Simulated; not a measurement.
Field-gradient calculation of MgCr4FeO8 (part 1 of 3)

The run: field-gradient calculation of MgCr4FeO8 (F-43m, 14 atoms in the cell). Method and program: DFT, PBE, plane-wave PAW, default files, scalar-relativistic, spin-polarised.

The structure derives from a Materials Project entry. Figures and captions count atoms from 1; the log counts them from 0 in places.

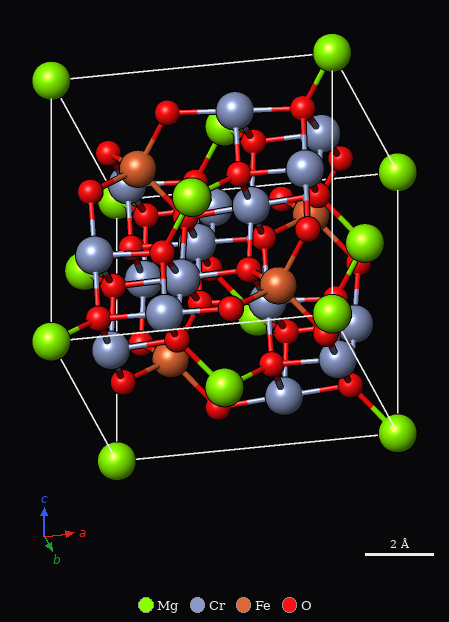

Fig. 1: The input geometry (ball-and-stick view of the cell 4 times as large as that of the calculation, set on its symmetry axes, seen at an oblique angle). Near neighbours in the crystal (not all of them lie inside the picture): Mg has 4 O at 2.01 Å; Cr has 6 O at 2.03 to 2.04 Å; Fe has 4 O at 2.02 Å; O has 3 Cr at 2.04 Å and 1 Mg at 2.01 Å; O has 3 Cr at 2.03 Å and 1 Fe at 2.02 Å.

### Key numbers

| quantity | value |
| --- | --- |
| outcome | converged |
| space group (tolerance 0.01 Å) | F-43m (216) |
| electrons treated | 130 |
| free energy | −24462.1293 eV |
| Fermi energy | 11.313 eV |
| net moment of the cell | −8.00 μB |
| integrated absolute moment | 15.79 μB |
| pressure | −6.81 GPa |
| field gradient V_zz (10²¹ V/m²) | Mg 0.0000, Cr −1.47, Cr −1.47, Cr −1.47, Cr −1.47, Fe 0.0000, O −0.72, O −0.72 (the first 8 of 14 sites) |
| largest force (length of the vector) | 0.443 eV/Å |
| hardware | 1 thread of Arm Neoverse V2, 112 GiB of memory available, shared host |
| wall time | 97 s |
| peak memory | 0.69 GiB |

### Remarks

The electronic state found may not be the lowest one. Warnings of the run: another magnetic order may lie lower; the state was not tested for a lower one. The cell is under a tension of 6.8 GPa at this level, so it is not at its equilibrium volume.

### The input
```yaml
crystal:
  lattice:
    - [0.0, 4.258125, 4.258125]
    - [4.258125, 0.0, 4.258125]
    - [4.258125, 4.258125, 0.0]
  atoms:
    - { symbol: Mg, position: [0.0, 0.0, 0.0] }
    - { symbol: Cr, position: [0.6251853333, 0.6251853333, 0.6251853333], spin: 3.0 }
    - { symbol: Cr, position: [0.6251853333, 0.6251853333, 0.124444], spin: 3.0 }
    - { symbol: Cr, position: [0.6251853333, 0.124444, 0.6251853333], spin: 3.0 }
    - { symbol: Cr, position: [0.124444, 0.6251853333, 0.6251853333], spin: 3.0 }
    - { symbol: Fe, position: [0.25, 0.25, 0.25], spin: 4.0 }
    - { symbol: O, position: [0.863799, 0.863799, 0.863799] }
    - { symbol: O, position: [0.863799, 0.863799, 0.408603] }
    - { symbol: O, position: [0.863799, 0.408603, 0.863799] }
    - { symbol: O, position: [0.408603, 0.863799, 0.863799] }
    - { symbol: O, position: [0.3870706667, 0.3870706667, 0.3870706667] }
    - { symbol: O, position: [0.3870706667, 0.3870706667, 0.838788] }
    - { symbol: O, position: [0.3870706667, 0.838788, 0.3870706667] }
    - { symbol: O, position: [0.838788, 0.3870706667, 0.3870706667] }
magnetization:
  spin_polarized: true
kpoints:
  mp_grid: { grid: [5, 5, 5] }
scf:
  occupations: { method: fermi_dirac, width: 0.02 }
hamiltonian:
  xc: pbe
  pseudopotentials: { kind: paw }
output:
  forces: true
  stress: true
  populations: true
  efg:
    quadrupole_moments_barn: { Mg: 0.1994, Cr: -0.15, Fe: 0.16, O: -0.02558 }
    contact_densities: true
  write_density: true
  write_potential: true
  elf: true
  volumetric_format: npy
```

Run as:
```bash
dft run input.yaml --threads 1 --pin off --max-ram 3072MiB --backend cpu --events-out ev --progress --plain --runs-dir out
```

### The program's output
```
Engine: dft, aarch64-unknown-linux-gnu
Pseudopotentials: kind: paw
Pseudopotential: Mg, paw, valence charge 10, recommended cutoff 420 eV (normal), Mg.paw
Pseudopotential: Cr, paw, valence charge 14, recommended cutoff 420 eV (normal), Cr.paw
Pseudopotential: Fe, paw, valence charge 16, recommended cutoff 420 eV (normal), Fe.paw
Pseudopotential: O, paw, valence charge 6, recommended cutoff 420 eV (normal), O.paw
Functional definition: PBE
  parameter kappa = 0.804
  parameter beta = 0.06672455060314922
  exchange = pbe_x(kappa = kappa, mu = beta*pi^2/3)
  correlation = pbe_c(beta = beta)
Crystal: 14 atoms, lattice volume = 154.413 Å³
Basis set: ecut = 420 eV, 2975 PW (Γ), exchange–correlation on 90×90×90 points (8 copies of the dense FFT grid, shifted against one another)
Bands: 88, of which v1, the nominal top of the filled ones, is band 65 counted from 1 (64 counted from 0)
Symmetry: 24 space group operations
Space group: F-43m (ITA 216), of the structure as read, at distance tolerance 5.4e-5 Å
Magnetic group: BNS 216.74 (UNI 1576), of the structure as read, at distance tolerance 5.4e-5 Å
k-points: 10 of 125 (time reversal used)
Non-local potential: Mg, projectors of the file, l = 0: 3, l = 1: 2, l = 2: 1
Non-local potential: Cr, projectors of the file, l = 0: 3, l = 1: 2, l = 2: 3, l = 3: 1
Non-local potential: Fe, projectors of the file, l = 0: 3, l = 1: 2, l = 2: 3, l = 3: 1
Non-local potential: O, projectors of the file, l = 0: 2, l = 1: 2, l = 2: 1
PAW form: soft (Blöchl's): semilocal exchange-correlation on the pseudo side does not see the compensation charge
PAW one-centre angular grid: Mg, 110 points (default); XC on 64 Gauss nodes
PAW one-centre angular grid: Cr, 590 points (default); XC on 64 Gauss nodes
PAW one-centre angular grid: Fe, 590 points (default); XC on 64 Gauss nodes
PAW one-centre angular grid: O, 110 points (default); XC on 64 Gauss nodes
Initial density: superposition of atomic densities (chi_scale 0.1, normalization cell, long waves kept (reshape's long-wave potential 0.01 eV rms))
Starting moments: Σ|m| = 16 μB on 5 of 14 sites
Initial wavefunctions: pseudopotential atomic-orbital guess
Functional: x = pbe(κ = 0.804, μ = 0.2195149727645171), c = pbe(β = 0.06672455060314922)
SCF iter   1: F=—  HF=-24461.848075 eV  |F-HF|=—  |Δ(HF+E_count)|=         —  Δρ=5.68e-2 (↑5.68e-2 ↓5.23e-2)  dr2=7.53e0  dr2_m=1.78e0  M=15.682 μB ∫|m|=15.882 μB  β_m=0.30  ethr=3.10e-3  ⟨swp⟩=5.7  Hψ=5477  notcnv=0  defer=12
Mixer restart at iter 1: flushing history
preconditioner: auto → Kerker (q_TF=auto, 2.651 Å⁻¹)  [metal: Δε(μ)=0.001 eV  Ē_g=10.485 eV  σ=0.020 eV  W_gap=0.01  n_scr=58 (ndim 8)  ℏωp=27.1 eV  f_vac=0.000  D(μ)=20.33/eV (n_scr^D=306)]
spin=Collinear: Kerker preconditioning applied to the charge; magnetization (m = ρ↑ − ρ↓) channel mixes plain (no charge-response kernel on spin).
SCF iter   2: F=—  HF=-24461.697719 eV  |F-HF|=—  |Δ(HF+E_count)|=   1.50e-1  Δρ=3.89e-2 (↑3.89e-2 ↓3.08e-2)  dr2=2.26e0  dr2_m=9.86e-1  M=16.000 μB ∫|m|=16.177 μB  β_m=0.49  ethr=3.10e-3  ⟨swp⟩=2.5  Hψ=3497  notcnv=0  defer=213
SCF iter   3: F=—  HF=-24461.757421 eV  |F-HF|=—  |Δ(HF+E_count)|=   5.97e-2  Δρ=1.48e-2 (↑1.41e-2 ↓1.48e-2)  dr2=7.28e-1  dr2_m=1.07e-1  M=16.000 μB ∫|m|=16.142 μB  β_m=0.56  ethr=1.74e-3  ⟨swp⟩=2.6  Hψ=2981  notcnv=0  defer=212
SCF iter   4: F=—  HF=-24461.798030 eV  |F-HF|=—  |Δ(HF+E_count)|=   4.06e-2  Δρ=4.89e-3 (↑4.89e-3 ↓3.87e-3)  dr2=9.20e-2  dr2_m=7.83e-3  M=16.000 μB ∫|m|=16.123 μB  β_m=0.78  ethr=5.60e-4  ⟨swp⟩=2.0  Hψ=2953  notcnv=0  defer=212
SCF iter   5: F=—  HF=-24461.828241 eV  |F-HF|=—  |Δ(HF+E_count)|=   3.02e-2  Δρ=1.82e-3 (↑1.42e-3 ↓1.82e-3)  dr2=2.09e-2  dr2_m=1.04e-3  M=16.000 μB ∫|m|=16.113 μB  β_m=0.77  ethr=7.08e-5  ⟨swp⟩=2.5  Hψ=2943  notcnv=0  defer=212
SCF iter   6: F=—  HF=-24461.832518 eV  |F-HF|=—  |Δ(HF+E_count)|=   4.28e-3  Δρ=1.09e-3 (↑9.80e-4 ↓1.09e-3)  dr2=1.11e-2  dr2_m=4.37e-4  M=16.000 μB ∫|m|=16.112 μB  β_m=0.88  ethr=1.61e-5  ⟨swp⟩=2.0  Hψ=2665  notcnv=0  defer=212
SCF iter   7: F=—  HF=-24461.833535 eV  |F-HF|=—  |Δ(HF+E_count)|=   1.02e-3  Δρ=9.23e-4 (↑9.23e-4 ↓6.87e-4)  dr2=3.58e-3  dr2_m=9.14e-5  M=16.000 μB ∫|m|=16.112 μB  β_m=0.79  ethr=8.54e-6  ⟨swp⟩=2.0  Hψ=2666  notcnv=0  defer=212
SCF iter   8: F=—  HF=-24461.833606 eV  |F-HF|=—  |Δ(HF+E_count)|=   7.10e-5  Δρ=3.81e-4 (↑2.81e-4 ↓3.81e-4)  dr2=4.03e-4  dr2_m=5.08e-5  M=16.000 μB ∫|m|=16.111 μB  β_m=0.89  ethr=2.76e-6  ⟨swp⟩=2.0  Hψ=2784  notcnv=0  defer=212
SCF iter   9: F=—  HF=-24461.833736 eV  |F-HF|=—  |Δ(HF+E_count)|=   1.29e-4  Δρ=1.97e-4 (↑1.97e-4 ↓6.77e-5)  dr2=1.04e-4  dr2_m=1.07e-5  M=16.000 μB ∫|m|=16.111 μB  β_m=0.85  ethr=3.10e-7  ⟨swp⟩=2.0  Hψ=2900  notcnv=0  defer=212
SCF iter  10: F=—  HF=-24461.833724 eV  |F-HF|=—  |Δ(HF+E_count)|=   1.20e-5  Δρ=5.36e-5 (↑5.36e-5 ↓5.32e-5)  dr2=2.03e-5  dr2_m=1.10e-7  M=16.000 μB ∫|m|=16.111 μB  β_m=0.88  ethr=8.01e-8  ⟨swp⟩=2.6  Hψ=2849  notcnv=0  defer=212
SCF iter  11: F=—  HF=-24461.833937 eV  |F-HF|=—  |Δ(HF+E_count)|=   2.13e-4  Δρ=3.00e-5 (↑3.00e-5 ↓2.81e-5)  dr2=8.02e-6  dr2_m=8.66e-8  M=16.000 μB ∫|m|=16.111 μB  β_m=0.94  ethr=1.56e-8  ⟨swp⟩=2.0  Hψ=2445  notcnv=0  defer=212
SCF iter  12: F=—  HF=-24494.240134 eV  |F-HF|=—  |Δ(HF+E_count)|=         —  Δρ=3.13e-1 (↑3.13e-1 ↓2.99e-1)  dr2=2.72e-1  dr2_m=1.33e2  M=-7.947 μB ∫|m|=15.121 μB  β_m=1.00  ethr=6.17e-9  ⟨swp⟩=2.0  Hψ=2449  notcnv=0  defer=212
Mixer restart at iter 12: flushing history
SCF iter  13: F=—  HF=-24462.464844 eV  |F-HF|=—  |Δ(HF+E_count)|=    3.18e1  Δρ=2.98e-2 (↑6.19e-3 ↓2.98e-2)  dr2=7.66e-1  dr2_m=4.18e-1  M=-8.000 μB ∫|m|=15.757 μB  β_m=0.94  ethr=3.85e-5  ⟨swp⟩=4.0  Hψ=4669  notcnv=0  defer=209
SCF iter  14: F=—  HF=-24462.310399 eV  |F-HF|=—  |Δ(HF+E_count)|=   1.54e-1  Δρ=1.63e-2 (↑8.96e-3 ↓1.63e-2)  dr2=7.12e-1  dr2_m=3.28e-2  M=-8.000 μB ∫|m|=15.620 μB  β_m=0.77  ethr=3.85e-5  ⟨swp⟩=4.0  Hψ=3980  notcnv=0  defer=252
SCF iter  15: F=—  HF=-24462.134204 eV  |F-HF|=—  |Δ(HF+E_count)|=   1.76e-1  Δρ=3.79e-3 (↑1.69e-3 ↓3.79e-3)  dr2=1.54e-2  dr2_m=7.71e-3  M=-8.000 μB ∫|m|=15.744 μB  β_m=0.81  ethr=3.85e-5  ⟨swp⟩=3.2  Hψ=3613  notcnv=0  defer=248
SCF iter  16: F=—  HF=-24462.130132 eV  |F-HF|=—  |Δ(HF+E_count)|=   4.07e-3  Δρ=9.25e-4 (↑9.25e-4 ↓5.91e-4)  dr2=4.70e-3  dr2_m=2.78e-4  M=-8.000 μB ∫|m|=15.761 μB  β_m=0.76  ethr=1.18e-5  ⟨swp⟩=2.0  Hψ=3152  notcnv=0  defer=248
SCF iter  17: F=—  HF=-24462.129051 eV  |F-HF|=—  |Δ(HF+E_count)|=   1.08e-3  Δρ=7.07e-4 (↑4.29e-4 ↓7.07e-4)  dr2=1.29e-3  dr2_m=6.58e-5  M=-8.000 μB ∫|m|=15.779 μB  β_m=0.79  ethr=3.62e-6  ⟨swp⟩=2.0  Hψ=3186  notcnv=0  defer=248
SCF iter  18: F=—  HF=-24462.129284 eV  |F-HF|=—  |Δ(HF+E_count)|=   2.33e-4  Δρ=2.76e-4 (↑2.76e-4 ↓2.01e-4)  dr2=2.72e-4  dr2_m=3.56e-5  M=-8.000 μB ∫|m|=15.781 μB  β_m=0.82  ethr=9.94e-7  ⟨swp⟩=2.0  Hψ=3223  notcnv=0  defer=247
SCF iter  19: F=—  HF=-24462.129302 eV  |F-HF|=—  |Δ(HF+E_count)|=   1.80e-5  Δρ=2.19e-4 (↑8.72e-5 ↓2.19e-4)  dr2=1.07e-4  dr2_m=1.27e-5  M=-8.000 μB ∫|m|=15.786 μB  β_m=0.87  ethr=2.09e-7  ⟨swp⟩=2.4  Hψ=2998  notcnv=0  defer=247
SCF iter  20: F=—  HF=-24462.129306 eV  |F-HF|=—  |Δ(HF+E_count)|=   3.54e-6  Δρ=4.15e-5 (↑4.15e-5 ↓3.68e-5)  dr2=1.67e-5  dr2_m=2.78e-7  M=-8.000 μB ∫|m|=15.785 μB  β_m=0.94  ethr=8.24e-8  ⟨swp⟩=2.5  Hψ=3001  notcnv=0  defer=247
SCF iter  21: F=—  HF=-24462.129306 eV  |F-HF|=—  |Δ(HF+E_count)|=   3.32e-7  Δρ=3.17e-5 (↑3.17e-5 ↓3.13e-5)  dr2=9.91e-6  dr2_m=2.34e-8  M=-8.000 μB ∫|m|=15.786 μB  β_m=0.79  ethr=1.29e-8  ⟨swp⟩=2.0  Hψ=2456  notcnv=0  defer=247
SCF iter  22: F=—  HF=-24462.129305 eV  |F-HF|=—  |Δ(HF+E_count)|=   1.10e-6  Δρ=1.29e-5 (↑1.03e-5 ↓1.29e-5)  dr2=1.37e-6  dr2_m=1.30e-8  M=-8.000 μB ∫|m|=15.786 μB  β_m=0.83  ethr=7.63e-9  ⟨swp⟩=2.2  Hψ=2244  notcnv=0  defer=247
SCF iter  23: F=—  HF=-24462.129305 eV  |F-HF|=—  |Δ(HF+E_count)|=   1.50e-8  Δρ=4.74e-6 (↑3.25e-6 ↓4.74e-6)  dr2=1.41e-7  dr2_m=2.79e-9  M=-8.000 μB ∫|m|=15.786 μB  β_m=0.91  ethr=1.06e-9  ⟨swp⟩=2.0  Hψ=2379  notcnv=0  defer=247
SCF iter  24: F=—  HF=-24462.129305 eV  |F-HF|=—  |Δ(HF+E_count)|=   8.13e-9  Δρ=1.84e-6 (↑1.56e-6 ↓1.84e-6)  dr2=2.33e-8  dr2_m=1.32e-10  M=-8.000 μB ∫|m|=15.786 μB  β_m=0.96  ethr=1.08e-10  ⟨swp⟩=2.0  Hψ=2418  notcnv=0  defer=247
SCF iter  25: F=-24462.129305 eV  HF=-24462.129305 eV  |F-HF|=1.25e-9  |Δ(HF+E_count)|=   1.13e-9  Δρ=7.67e-7 (↑7.02e-7 ↓7.67e-7)  dr2=2.75e-9  dr2_m=3.51e-10  M=-8.000 μB ∫|m|=15.786 μB  ethr=1.79e-11  ⟨swp⟩=12.0  Hψ=10903  notcnv=0
SCF 1 converged in 25 iterations: F = -24462.129305 eV  dr2 = 2.75e-9
  greatest PAW one-centre occupation: 1.004 electrons in one spin orbital (limit 2), on the Fe atom at site 5 (counted from 0), in its partial waves of l = 1
WARN: an SCF from ferrimagnetic starting moments (0.00, 3.00, -3.00, -3.00, -3.00, 4.00, 0.00, 0.00, 0.00, 0.00, 0.00, 0.00, 0.00, 0.00 Bohr magnetons, atom by atom) was not made, by what the run has read of turns of its moments that order reads lower: the deck asks for what bars it, or types moments that do (magnetization.spin_polarized, in the input reference, names some of the keys), or the run goes by scf.lower_state_search: light, the default, which as a rule tries one only behind a close that has lost an order of both signs, or on which an open d or half-filled 4f shell of a PAW file has lost a moment that was set nearer to Hund's than to what is left; or, under a Hubbard U, one that names an f shell that the input leaves bare beside given moments, or a larger moment for a shell of low spin that is given one. standard, with a start from the atoms, tries one behind each close (in a relaxation, ahead of its steps or at their end). To set out from that order, type those moments (crystal.atoms[].spin; where shells were raised to Hund's moment, beside crystal.symmetry.detect: false) under scf.lower_state_search: light. The bands of the close that named these starting moments, or of the one ahead of a search that led to it (under cold or Methfessel-Paxton smearing those of the Gaussian ahead of it) read a cost of -30.05 meV for the turn to them, carried on from a small turn (-30.05 by the pairs of d shells alone)
SCF converged after 25 iterations
Magnetization: -8.0000 μB (61.0000 up, 69.0000 down)
Absolute magnetization: 15.7891 μB (∫|ρ↑−ρ↓|, with the PAW one-centre terms)
Spin contamination: 3.8313 ħ² per cell (⟨S²⟩ above its minimum at these occupations)
Per-site moments (μB) at R_I (Å): [(-0.005542428527742955, 0.828730415679388), (-2.446620354230533, 0.8386988058050895), (-2.4466203542305354, 0.8386988058050895), (-2.446620354230536, 0.8386988058050895), (-2.446620354230533, 0.8386988058050895), (3.143784187997738, 0.8340220010941443), (-0.004823725896303086, 0.828730415679388), (-0.0048237258963030535, 0.828730415679388), (-0.0048237258963028835, 0.828730415679388), (-0.004823725896302848, 0.828730415679388), (0.055578712935594146, 0.8340220010941443), (0.05557871293559417, 0.8340220010941443), (0.055578712935594084, 0.8340220010941443), (0.055578712935594035, 0.8340220010941443)]
Free energy (F): -24462.129305 eV
Harris-Foulkes:  -24462.129305 eV  (|F-HF|=1.25e-9)
Internal energy: -24462.109395 eV  (E = F + TS)
E sigma→0 (E₀):  -24462.119350 eV
Entropy (-TS):   -0.019909 eV (-1.422 meV/atom)
Fermi energy:    11.313053 eV
--- Per-component energies (eV) ---
  E_band       = -1661.812463
  E_kinetic    = 3171.536389
  E_local      = -13561.567462  (includes V_loc(G=0)·N_el)
  E_nonlocal   = 1033.000193
  E_hartree    = 5455.578517
  E_xc         = -1285.337659
  E_vxc        = -1640.682425  (∫ρ·V_xc dr)
  E_paw        = -7710.894786  (= ΣΔE_a)
  E_vpaw       = -1575.280035  (= ΣTr[D̂ρ^β])
  E_aug_tail   = 0.021092  (compensation charges beyond the density's cutoff)
  E_ewald      = -11564.445679
  E_smearing   = -0.019909  (= −TS)
  E_closure    = -0.000000  (closes the sum)
  Σ components = -24462.129305   (vs F -24462.129305, Δ=0.00e0)
--- Forces (eV/Å), atoms counted from 1 ---
  atom   1  Mg    -0.00000000     0.00000000     0.00000000
  atom   2  Cr    -0.02492027    -0.02492027    -0.02492027
  atom   3  Cr     0.02492027     0.02492027    -0.02492027
  atom   4  Cr     0.02492027    -0.02492027     0.02492027
  atom   5  Cr    -0.02492027     0.02492027     0.02492027
  atom   6  Fe     0.00000000    -0.00000000    -0.00000000
  atom   7  O     -0.25599066    -0.25599066    -0.25599066
  atom   8  O      0.25599066     0.25599066    -0.25599066
  atom   9  O      0.25599066    -0.25599066     0.25599066
  atom  10  O     -0.25599066     0.25599066     0.25599066
  atom  11  O      0.02991102     0.02991102     0.02991102
  atom  12  O     -0.02991102    -0.02991102     0.02991102
  atom  13  O     -0.02991102     0.02991102    -0.02991102
  atom  14  O      0.02991102    -0.02991102    -0.02991102
  max |Σ_I F_I| component: 1.39e-16 eV/Å
--- Stress (GPa, compression-positive) ---
       -6.813185      -0.000000      -0.000000
        0.000000      -6.813185       0.000000
       -0.000000       0.000000      -6.813185
  P = ⅓ Tr σ = -6.8132 GPa (-68.132 kbar)
```
